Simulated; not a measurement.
## Geometry relaxation of TiAl (part 1 of 3)

TiAl (slab, 6 atoms in the cell), computed with DFT, r2SCAN, plane waves, PAW, Ueff = 6 eV on Ti d, no spin polarisation.

The structure derives from an entry of the Crystallography Open Database. Figures and captions count atoms from 1; the log counts them from 0 in places.

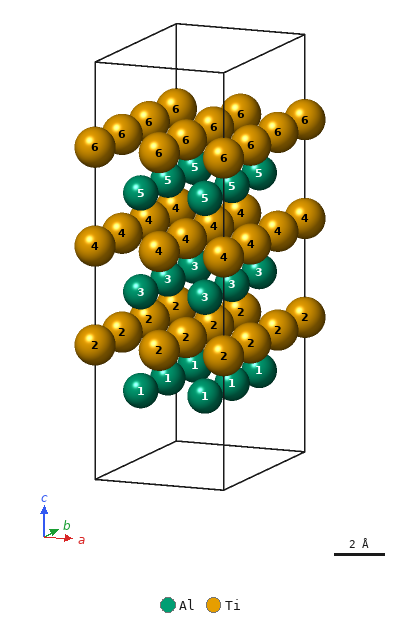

Figure 1. The input geometry (spheres-only view of the 2 × 3 repeat of the cell, with the vacuum cut short, seen slightly off an axis; atoms are numbered from 1 in the order of the input).

**Input**
```yaml
crystal:
  lattice:
    - [2.810562101, 0.0, 0.0]
    - [0.0, 2.810562101, 0.0]
    - [0.0, 0.0, 25.1625018843]
  atoms:
    - { symbol: Al, position: [0.5, 0.5, 0.2980625708] }
    - { symbol: Ti, position: [0.0, 0.0, 0.3788375425] }
    - { symbol: Al, position: [0.5, 0.5, 0.4596125142] }
    - { symbol: Ti, position: [0.0, 0.0, 0.5403874858] }
    - { symbol: Al, position: [0.5, 0.5, 0.6211624575] }
    - { symbol: Ti, position: [0.0, 0.0, 0.7019374292] }
basis:
  ecutwfc: 500
kpoints:
  mp_grid: { grid: [12, 12, 1] }
hamiltonian:
  xc: r2scan
  hubbard: { sites: [{ species: Ti, l: d, u_eff: 6.0 }], double_counting: fll }
scf:
  occupations: { method: gaussian, width: 0.001 }
output:
  forces: true
  eigenvalues: true
relax:
  adjacent_minimum: "off"
  f_tol: 0.02
  max_steps: 60
efield:
  axis: 3
  dipole_correction: true
  ramp_width: 0.04
```

Machine: 1 thread of AMD EPYC (Zen 5), 32 GiB of memory available, shared host.

Command:
```bash
dft run input.yaml --threads 1 --pin off --max-ram 2560MiB --backend cpu --events-out ev --progress --plain --runs-dir out
```

**Log**
```
Al: projections on atomic orbitals take those of the free atom [Ne] 3s2 3p1, of charge +0.00 (hamiltonian.pseudopotentials.projection_atoms); the dataset's partial waves leave at most 3.3e-8 of an orbital's norm unspanned inside its sphere
Ti: projections on atomic orbitals take those of the free atom [Ne] 3s2 3p6 3d2 4s2, of charge +0.00 (hamiltonian.pseudopotentials.projection_atoms); the dataset's partial waves leave at most 4.1e-7 of an orbital's norm unspanned inside its sphere
Engine: dft, x86_64-unknown-linux-gnu
Pseudopotentials: kind: paw
Pseudopotential: Al, paw, valence charge 3, recommended cutoff 500 eV (meta_gga), Al.paw
Pseudopotential: Ti, paw, valence charge 12, recommended cutoff 500 eV (meta_gga), Ti.paw
Functional definition: r2SCAN
  parameter k0 = 0.174
  parameter k1 = 0.065
  parameter a1 = 4.9479
  exchange = r2scan_x(k0 = k0, k1 = k1, a1 = a1)
  correlation = r2scan_c
Crystal: 6 atoms, lattice volume = 198.765 Å³
Basis set: ecut = 500 eV, 5075 PW (Γ), exchange–correlation on 96×96×768 points (64 copies of the dense FFT grid, shifted against one another)
Bands: 29, of which v1, the nominal top of the filled ones, is band 23 counted from 1 (22 counted from 0)
Symmetry: 8 space group operations
Space group: P4mm (ITA 99), of the structure as read, at distance tolerance 5.8e-5 Å
k-points: 28 of 144
Non-local potential: Al, projectors of the file, l = 0: 2, l = 1: 2, l = 2: 1
Non-local potential: Ti, projectors of the file, l = 0: 3, l = 1: 2, l = 2: 3, l = 3: 1
PAW form: soft (Blöchl's): semilocal exchange-correlation on the pseudo side does not see the compensation charge
PAW frozen core: Al, regenerated for the run's functional (the file was generated under x = pbe(κ = 0.804, μ = 0.2195149727645171), c = pbe(β = 0.06672455060314922))
PAW frozen core: Ti, regenerated for the run's functional (the file was generated under x = pbe(κ = 0.804, μ = 0.2195149727645171), c = pbe(β = 0.06672455060314922))
PAW one-centre angular grid: Al, 302 points (default); XC on 160 Gauss nodes
PAW one-centre angular grid: Ti, 590 points (default); XC on 160 Gauss nodes
Initial density: superposition of atomic densities (neutral atoms: chi_scale 0, normalization atom)
Initial wavefunctions: pseudopotential atomic-orbital guess
Functional: x = r2scan, c = r2scan; τ floored in thin density (d = 2e-4 eV/Å³)
SCF iter   1: F=—  HF=-9119.186025 eV  |F-HF|=—  |Δ(HF+E_count)|=         —  Δρ=6.10e-2  dr2=5.43e1  dr2_τ=2.25e-1  ethr=3.10e-3  p=0.000 e·Å  D=7.74e-7 V/Å  ΔV_dip=-0.00 eV  dr2_dipole=1.39e1  V_vac-E_F(+/−)=6.48/6.48 eV  ⟨swp⟩=9.8  Hψ=4705  notcnv=0
efield: sawtooth ramp at fractional position 0.9800 (placed from the atoms, in the widest stretch of the axis that holds none; the zero of the levels goes with the place), width 0.0400; the density the first Hamiltonian is built on has a dipole p = 0.000 e·Å; the dipole correction subtracts the counter field D = 7.74e-7 V/Å, which shifts the + side's vacuum level by -0.00 eV against the − side's; the planar-averaged density in the ramp window peaks in size at 1.3e-6 e/Å³
preconditioner: auto → LDOS  [insulator: Δε(μ)=0.009 eV  Ē_g=5.159 eV  σ=0.001 eV  W_gap=0.75  n_scr=16 (ndim 8)  ℏωp=12.1 eV  f_vac=0.420  D(μ)=24.97/eV (n_scr^D=338)  ε∞_Penn≈6.5  β→1.0]
SCF iter   2: F=—  HF=-9117.367773 eV  |F-HF|=—  |Δ(HF+E_count)|=    1.82e0  Δρ=4.76e-2  dr2=3.69e1  dr2_τ=1.87e-1  ethr=3.10e-3  p=0.020 e·Å  D=1.78e-2 V/Å  ΔV_dip=-0.45 eV  dr2_dipole=1.94e1  V_vac-E_F(+/−)=2.00/2.44 eV  ⟨swp⟩=4.4  Hψ=2099  notcnv=0  defer=55
SCF iter   3: F=—  HF=-9118.351604 eV  |F-HF|=—  |Δ(HF+E_count)|=   9.84e-1  Δρ=4.44e-2  dr2=3.35e1  dr2_τ=1.89e-1  ethr=3.10e-3  p=0.251 e·Å  D=2.29e-1 V/Å  ΔV_dip=-5.76 eV  dr2_dipole=2.10e0  V_vac-E_F(+/−)=3.01/8.79 eV  ⟨swp⟩=4.4  Hψ=1774  notcnv=0  defer=49
SCF iter   4: F=—  HF=-9117.626617 eV  |F-HF|=—  |Δ(HF+E_count)|=   7.25e-1  Δρ=3.00e-2  dr2=7.65e0  dr2_τ=4.51e-1  ethr=3.10e-3  p=0.262 e·Å  D=2.39e-1 V/Å  ΔV_dip=-6.01 eV  dr2_dipole=6.36e0  V_vac-E_F(+/−)=0.95/6.96 eV  ⟨swp⟩=7.2  Hψ=2212  notcnv=0  defer=59
SCF iter   5: F=—  HF=-9118.449109 eV  |F-HF|=—  |Δ(HF+E_count)|=   8.22e-1  Δρ=2.34e-2  dr2=2.54e0  dr2_τ=5.36e-2  ethr=3.10e-3  p=0.096 e·Å  D=8.71e-2 V/Å  ΔV_dip=-2.19 eV  dr2_dipole=4.22e-1  V_vac-E_F(+/−)=2.47/4.67 eV  ⟨swp⟩=6.0  Hψ=2196  notcnv=0  defer=57
SCF iter   6: F=—  HF=-9118.667017 eV  |F-HF|=—  |Δ(HF+E_count)|=   2.18e-1  Δρ=2.41e-2  dr2=1.69e0  dr2_τ=3.21e-2  ethr=3.10e-3  p=0.086 e·Å  D=7.87e-2 V/Å  ΔV_dip=-1.98 eV  dr2_dipole=1.69e-1  V_vac-E_F(+/−)=2.62/4.60 eV  ⟨swp⟩=3.4  Hψ=1257  notcnv=0  defer=52
SCF iter   7: F=—  HF=-9118.670079 eV  |F-HF|=—  |Δ(HF+E_count)|=   3.06e-3  Δρ=2.10e-2  dr2=1.60e0  dr2_τ=3.08e-2  ethr=3.10e-3  p=0.069 e·Å  D=6.26e-2 V/Å  ΔV_dip=-1.58 eV  dr2_dipole=5.67e-1  V_vac-E_F(+/−)=2.79/4.36 eV  ⟨swp⟩=4.5  Hψ=1820  notcnv=0  defer=54
SCF iter   8: F=—  HF=-9118.729276 eV  |F-HF|=—  |Δ(HF+E_count)|=   5.92e-2  Δρ=1.36e-2  dr2=3.83e-1  dr2_τ=2.39e-2  ethr=3.10e-3  p=0.065 e·Å  D=5.92e-2 V/Å  ΔV_dip=-1.49 eV  dr2_dipole=1.02e-2  V_vac-E_F(+/−)=2.75/4.24 eV  ⟨swp⟩=3.7  Hψ=1297  notcnv=0  defer=56
SCF iter   9: F=—  HF=-9118.864504 eV  |F-HF|=—  |Δ(HF+E_count)|=   1.35e-1  Δρ=6.02e-3  dr2=2.43e-1  dr2_τ=2.31e-3  ethr=8.52e-4  p=0.054 e·Å  D=4.92e-2 V/Å  ΔV_dip=-1.24 eV  dr2_dipole=2.27e-2  V_vac-E_F(+/−)=2.69/3.93 eV  ⟨swp⟩=3.2  Hψ=1577  notcnv=0  defer=57
SCF iter  10: F=—  HF=-9118.872540 eV  |F-HF|=—  |Δ(HF+E_count)|=   8.04e-3  Δρ=3.20e-3  dr2=1.43e-1  dr2_τ=8.80e-4  ethr=5.41e-4  p=0.025 e·Å  D=2.23e-2 V/Å  ΔV_dip=-0.56 eV  dr2_dipole=5.37e-2  V_vac-E_F(+/−)=3.53/4.09 eV  ⟨swp⟩=2.8  Hψ=1128  notcnv=0  defer=59
SCF iter  11: F=—  HF=-9118.876561 eV  |F-HF|=—  |Δ(HF+E_count)|=   4.02e-3  Δρ=2.16e-3  dr2=7.12e-2  dr2_τ=4.00e-4  ethr=3.18e-4  p=0.014 e·Å  D=1.29e-2 V/Å  ΔV_dip=-0.32 eV  dr2_dipole=4.75e-2  V_vac-E_F(+/−)=3.69/4.01 eV  ⟨swp⟩=2.7  Hψ=931  notcnv=0  defer=58
SCF iter  12: F=—  HF=-9118.874893 eV  |F-HF|=—  |Δ(HF+E_count)|=   1.67e-3  Δρ=1.31e-3  dr2=1.99e-2  dr2_τ=1.72e-4  ethr=1.58e-4  p=0.015 e·Å  D=1.33e-2 V/Å  ΔV_dip=-0.34 eV  dr2_dipole=1.35e-2  V_vac-E_F(+/−)=3.69/4.03 eV  ⟨swp⟩=3.3  Hψ=1007  notcnv=0  defer=58
SCF iter  13: F=—  HF=-9118.875201 eV  |F-HF|=—  |Δ(HF+E_count)|=   3.08e-4  Δρ=1.04e-3  dr2=7.71e-3  dr2_τ=1.01e-4  ethr=4.43e-5  p=0.018 e·Å  D=1.64e-2 V/Å  ΔV_dip=-0.41 eV  dr2_dipole=3.21e-3  V_vac-E_F(+/−)=3.62/4.03 eV  ⟨swp⟩=3.6  Hψ=1116  notcnv=0  defer=58
SCF iter  14: F=—  HF=-9118.875530 eV  |F-HF|=—  |Δ(HF+E_count)|=   3.29e-4  Δρ=8.86e-4  dr2=2.27e-2  dr2_τ=6.08e-5  ethr=1.71e-5  p=0.019 e·Å  D=1.70e-2 V/Å  ΔV_dip=-0.43 eV  dr2_dipole=1.43e-2  V_vac-E_F(+/−)=3.62/4.04 eV  ⟨swp⟩=2.8  Hψ=1152  notcnv=0  defer=58  recentre
SCF iter  15: F=—  HF=-9118.875893 eV  |F-HF|=—  |Δ(HF+E_count)|=   3.63e-4  Δρ=5.23e-4  dr2=7.52e-3  dr2_τ=2.11e-5  ethr=1.71e-5  p=0.018 e·Å  D=1.61e-2 V/Å  ΔV_dip=-0.41 eV  dr2_dipole=3.54e-3  V_vac-E_F(+/−)=3.63/4.03 eV  ⟨swp⟩=2.7  Hψ=928  notcnv=0  defer=58
SCF iter  16: F=—  HF=-9118.875939 eV  |F-HF|=—  |Δ(HF+E_count)|=   4.65e-5  Δρ=3.96e-4  dr2=6.59e-3  dr2_τ=1.57e-5  ethr=1.67e-5  p=0.017 e·Å  D=1.58e-2 V/Å  ΔV_dip=-0.40 eV  dr2_dipole=3.24e-3  V_vac-E_F(+/−)=3.62/4.02 eV  ⟨swp⟩=1.8  Hψ=875  notcnv=0  defer=58
SCF iter  17: F=—  HF=-9118.875959 eV  |F-HF|=—  |Δ(HF+E_count)|=   1.98e-5  Δρ=3.02e-4  dr2=5.56e-3  dr2_τ=9.06e-6  ethr=1.46e-5  p=0.018 e·Å  D=1.59e-2 V/Å  ΔV_dip=-0.40 eV  dr2_dipole=2.92e-3  V_vac-E_F(+/−)=3.63/4.03 eV  ⟨swp⟩=1.9  Hψ=888  notcnv=0  defer=58
SCF iter  18: F=—  HF=-9118.875933 eV  |F-HF|=—  |Δ(HF+E_count)|=   2.66e-5  Δρ=2.77e-4  dr2=4.53e-3  dr2_τ=7.86e-6  ethr=1.23e-5  p=0.018 e·Å  D=1.60e-2 V/Å  ΔV_dip=-0.40 eV  dr2_dipole=2.56e-3  V_vac-E_F(+/−)=3.63/4.03 eV  ⟨swp⟩=1.4  Hψ=782  notcnv=0  defer=58
SCF iter  19: F=—  HF=-9118.875891 eV  |F-HF|=—  |Δ(HF+E_count)|=   4.20e-5  Δρ=1.96e-4  dr2=5.86e-4  dr2_τ=3.41e-6  ethr=1.01e-5  p=0.018 e·Å  D=1.63e-2 V/Å  ΔV_dip=-0.41 eV  dr2_dipole=2.90e-4  V_vac-E_F(+/−)=3.62/4.03 eV  ⟨swp⟩=1.3  Hψ=792  notcnv=0  defer=58
SCF iter  20: F=—  HF=-9118.875884 eV  |F-HF|=—  |Δ(HF+E_count)|=   6.26e-6  Δρ=2.08e-4  dr2=2.36e-3  dr2_τ=4.73e-6  ethr=1.30e-6  p=0.018 e·Å  D=1.62e-2 V/Å  ΔV_dip=-0.41 eV  dr2_dipole=1.44e-3  V_vac-E_F(+/−)=3.62/4.03 eV  ⟨swp⟩=2.2  Hψ=1033  notcnv=0  defer=58  recentre
SCF iter  21: F=—  HF=-9118.875890 eV  |F-HF|=—  |Δ(HF+E_count)|=   6.04e-6  Δρ=2.66e-4  dr2=4.62e-3  dr2_τ=4.29e-6  ethr=1.30e-6  p=0.018 e·Å  D=1.64e-2 V/Å  ΔV_dip=-0.41 eV  dr2_dipole=2.73e-3  V_vac-E_F(+/−)=3.62/4.03 eV  ⟨swp⟩=1.9  Hψ=854  notcnv=0  defer=58
SCF iter  22: F=—  HF=-9118.875895 eV  |F-HF|=—  |Δ(HF+E_count)|=   5.01e-6  Δρ=1.81e-4  dr2=2.10e-3  dr2_τ=3.15e-6  ethr=1.30e-6  p=0.018 e·Å  D=1.62e-2 V/Å  ΔV_dip=-0.41 eV  dr2_dipole=1.30e-3  V_vac-E_F(+/−)=3.62/4.03 eV  ⟨swp⟩=1.8  Hψ=853  notcnv=0  defer=58
SCF iter  23: F=—  HF=-9118.875892 eV  |F-HF|=—  |Δ(HF+E_count)|=   3.65e-6  Δρ=1.30e-4  dr2=9.26e-4  dr2_τ=7.01e-7  ethr=1.30e-6  p=0.018 e·Å  D=1.64e-2 V/Å  ΔV_dip=-0.41 eV  dr2_dipole=5.20e-4  V_vac-E_F(+/−)=3.62/4.03 eV  ⟨swp⟩=1.8  Hψ=837  notcnv=0  defer=58
SCF iter  24: F=—  HF=-9118.875886 eV  |F-HF|=—  |Δ(HF+E_count)|=   5.52e-6  Δρ=5.47e-5  dr2=6.00e-5  dr2_τ=4.06e-7  ethr=1.30e-6  p=0.018 e·Å  D=1.63e-2 V/Å  ΔV_dip=-0.41 eV  dr2_dipole=4.07e-5  V_vac-E_F(+/−)=3.62/4.03 eV  ⟨swp⟩=1.5  Hψ=798  notcnv=0  defer=58
SCF iter  25: F=—  HF=-9118.875892 eV  |F-HF|=—  |Δ(HF+E_count)|=   6.00e-6  Δρ=4.24e-5  dr2=2.23e-5  dr2_τ=1.21e-7  ethr=1.33e-7  p=0.018 e·Å  D=1.63e-2 V/Å  ΔV_dip=-0.41 eV  dr2_dipole=4.53e-6  V_vac-E_F(+/−)=3.62/4.03 eV  ⟨swp⟩=2.5  Hψ=1072  notcnv=0  defer=59
SCF iter  26: F=—  HF=-9118.875893 eV  |F-HF|=—  |Δ(HF+E_count)|=   8.34e-7  Δρ=5.22e-5  dr2=1.09e-4  dr2_τ=1.25e-7  ethr=4.96e-8  p=0.018 e·Å  D=1.62e-2 V/Å  ΔV_dip=-0.41 eV  dr2_dipole=5.30e-5  V_vac-E_F(+/−)=3.62/4.03 eV  ⟨swp⟩=2.0  Hψ=966  notcnv=0  defer=58  recentre
SCF iter  27: F=—  HF=-9118.875893 eV  |F-HF|=—  |Δ(HF+E_count)|=   8.98e-8  Δρ=2.63e-5  dr2=1.14e-5  dr2_τ=5.39e-8  ethr=4.96e-8  p=0.018 e·Å  D=1.63e-2 V/Å  ΔV_dip=-0.41 eV  dr2_dipole=7.59e-6  V_vac-E_F(+/−)=3.62/4.03 eV  ⟨swp⟩=2.0  Hψ=887  notcnv=0  defer=58
SCF iter  28: F=—  HF=-9118.875893 eV  |F-HF|=—  |Δ(HF+E_count)|=   2.33e-7  Δρ=2.92e-5  dr2=4.41e-5  dr2_τ=5.99e-8  ethr=2.22e-8  p=0.018 e·Å  D=1.62e-2 V/Å  ΔV_dip=-0.41 eV  dr2_dipole=3.22e-5  V_vac-E_F(+/−)=3.62/4.03 eV  ⟨swp⟩=17.4  Hψ=3967  notcnv=0  recentre
SCF iter  29: F=—  HF=-9118.875893 eV  |F-HF|=—  |Δ(HF+E_count)|=   2.62e-7  Δρ=2.08e-5  dr2=1.35e-5  dr2_τ=2.59e-8  ethr=2.53e-8  p=0.018 e·Å  D=1.62e-2 V/Å  ΔV_dip=-0.41 eV  dr2_dipole=4.40e-6  V_vac-E_F(+/−)=3.62/4.03 eV  ⟨swp⟩=1.1  Hψ=757  notcnv=0
SCF iter  30: F=—  HF=-9118.875893 eV  |F-HF|=—  |Δ(HF+E_count)|=   1.72e-7  Δρ=2.51e-5  dr2=3.24e-5  dr2_τ=2.50e-8  ethr=2.22e-8  p=0.018 e·Å  D=1.62e-2 V/Å  ΔV_dip=-0.41 eV  dr2_dipole=1.44e-5  V_vac-E_F(+/−)=3.62/4.03 eV  ⟨swp⟩=4.8  Hψ=2244  notcnv=0  recentre
SCF iter  31: F=—  HF=-9118.875893 eV  |F-HF|=—  |Δ(HF+E_count)|=   8.32e-9  Δρ=1.95e-5  dr2=2.20e-5  dr2_τ=4.57e-8  ethr=2.53e-8  p=0.018 e·Å  D=1.62e-2 V/Å  ΔV_dip=-0.41 eV  dr2_dipole=1.61e-5  V_vac-E_F(+/−)=3.62/4.03 eV  ⟨swp⟩=1.2  Hψ=764  notcnv=0
SCF iter  32: F=—  HF=-9118.875892 eV  |F-HF|=—  |Δ(HF+E_count)|=   3.68e-7  Δρ=1.93e-5  dr2=2.11e-5  dr2_τ=2.44e-8  ethr=2.53e-8  p=0.018 e·Å  D=1.62e-2 V/Å  ΔV_dip=-0.41 eV  dr2_dipole=1.46e-5  V_vac-E_F(+/−)=3.62/4.03 eV  ⟨swp⟩=1.4  Hψ=788  notcnv=0
SCF iter  33: F=—  HF=-9118.875893 eV  |F-HF|=—  |Δ(HF+E_count)|=   1.85e-7  Δρ=1.36e-5  dr2=1.22e-5  dr2_τ=1.80e-8  ethr=2.53e-8  p=0.018 e·Å  D=1.62e-2 V/Å  ΔV_dip=-0.41 eV  dr2_dipole=6.53e-6  V_vac-E_F(+/−)=3.62/4.03 eV  ⟨swp⟩=1.4  Hψ=782  notcnv=0
SCF iter  34: F=—  HF=-9118.875893 eV  |F-HF|=—  |Δ(HF+E_count)|=   3.55e-7  Δρ=2.17e-5  dr2=3.67e-5  dr2_τ=2.36e-8  ethr=2.22e-8  p=0.018 e·Å  D=1.62e-2 V/Å  ΔV_dip=-0.41 eV  dr2_dipole=2.11e-5  V_vac-E_F(+/−)=3.62/4.03 eV  ⟨swp⟩=5.0  Hψ=2180  notcnv=0  recentre
SCF iter  35: F=-9118.875888 eV  HF=-9118.875893 eV  |F-HF|=5.00e-6  |Δ(HF+E_count)|=   6.76e-8  Δρ=8.34e-6  dr2=3.57e-6  dr2_τ=3.23e-9  ethr=2.22e-8  p=0.018 e·Å  D=1.62e-2 V/Å  ΔV_dip=-0.41 eV  dr2_dipole=1.65e-6  V_vac-E_F(+/−)=3.62/4.03 eV  ⟨swp⟩=2.2  Hψ=1867  notcnv=0
SCF 1 converged in 35 iterations: F = -9118.875888 eV  dr2 = 3.57e-6
  greatest PAW one-centre occupation: 1.003 electrons in one spin orbital (limit 2), on the Ti atom at site 5 (counted from 0), in its partial waves of l = 1
relax step   1: F+E_penalty+E_count = -9118.87588789 eV  Δ(F+E_penalty+E_count) = +0.000e0 eV  max|allowed force component| = 1.184e0 eV/Å  Δτ_max = 0.0000 Å  (35 SCF iters, dr2 threshold 1.00e-5 eV, accepted)
Initial density: handed on by an earlier stage of this run
Initial wavefunctions: those handed on with the density
```

Cost: the run behind this (6 atoms in its input) took 3.5 min of wall time on one thread of AMD EPYC 9R45 (Zen 5). The machine was shared, and the program was a development build.
